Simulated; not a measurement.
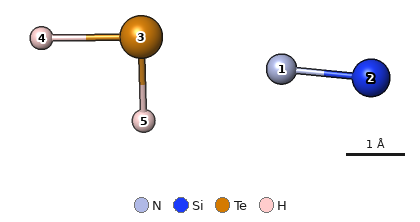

Figure 1. The structure as given in the input (ball-and-stick view, seen at a tilt; atoms are numbered from 1 in the order of the input). Bond lengths as drawn: H–Te 1.65 to 1.76 Å and N–Si 1.57 Å.

**SiNH2Te (charge −1): single-point calculation**

System: SiNH2Te, charge −1.
Method: RKS r2SCAN-D4/def2-TZVPPD.

The geometry comes from this level: PBE0-D4/def2-TZVPD.

**Input file**
```yaml
crystal:
  periodic: [false, false, false]
  atoms:
    - {symbol: N, position_ang: [0.069691, -0.996550, 1.073544]}
    - {symbol: Si, position_ang: [0.222303, -1.956453, 2.308278]}
    - {symbol: Te, position_ang: [-0.322290, 0.244927, -1.057434]}
    - {symbol: H, position_ang: [-0.399287, 1.469548, -2.316629]}
    - {symbol: H, position_ang: [0.384534, 1.416746, -0.135334]}
basis:
  gaussian: {orbitals: "def2-TZVPPD.json"}
total_charge: -1
hamiltonian: {xc: r2scan, dispersion: d4}
```

Launch command:
```bash
dft run in.yaml --threads 2 --pin off --events-out ev --progress --plain --max-ram 4352MiB
```

**Log**
```
Functional definition: r2SCAN
  name "r2SCAN"
  cite "Furness, Kaplan, Ning, Perdew & Sun, J. Phys. Chem. Lett. 11, 8208 (2020) doi:10.1021/acs.jpclett.0c02405"
  cite "Furness, Kaplan, Ning, Perdew & Sun, J. Phys. Chem. Lett. 11, 9248 (2020) doi:10.1021/acs.jpclett.0c03077"
  parent r2scan
  parameter k0 = 0.174
  parameter k1 = 0.065
  parameter a1 = 4.9479
  exchange = r2scan_x(k0 = k0, k1 = k1, a1 = a1)
  correlation = r2scan_c
1051 factors; their error is unknown
mean field evaluation 1: about -16690.6567 eV, gradient 4.5e1 eV
mean field evaluation 2: about -16624.5198 eV, gradient 1.4e2 eV
mean field evaluation 4: about -16694.9377 eV, gradient 1.0e1 eV
mean field evaluation 8: about -16695.1786 eV, gradient 1.0e-1 eV
mean field evaluation 16: about -16695.1635 eV, gradient 5.5e-4 eV
mean field -16695.16350935 eV, -613.5359425802 hartree, gradient 6.8e-5 eV, S^2 0.000000; 0 other end points of the search recorded, 0 dependent functions left out
reference -16695.16353254 eV, -613.5359434324 hartree; 24, 24 occupied and 154, 154 virtual orbitals, 1051 factors
Total energy: -16695.19707893 eV, -613.5371762395 hartree
```

**Results in brief**

| quantity | value |
| --- | --- |
| outcome | converged |
| total energy | −16695.1971 eV |
| mean-field energy | −16695.1635 eV |
| dispersion energy | −0.0335 eV |
| SCF solution under orbital rotations | stable |
| hardware | 2 threads of Arm Neoverse N1, 15 GiB of memory available, shared host |
| wall time | 7.5 s (CPU time 14 s) |
| peak memory | 0.22 GiB |
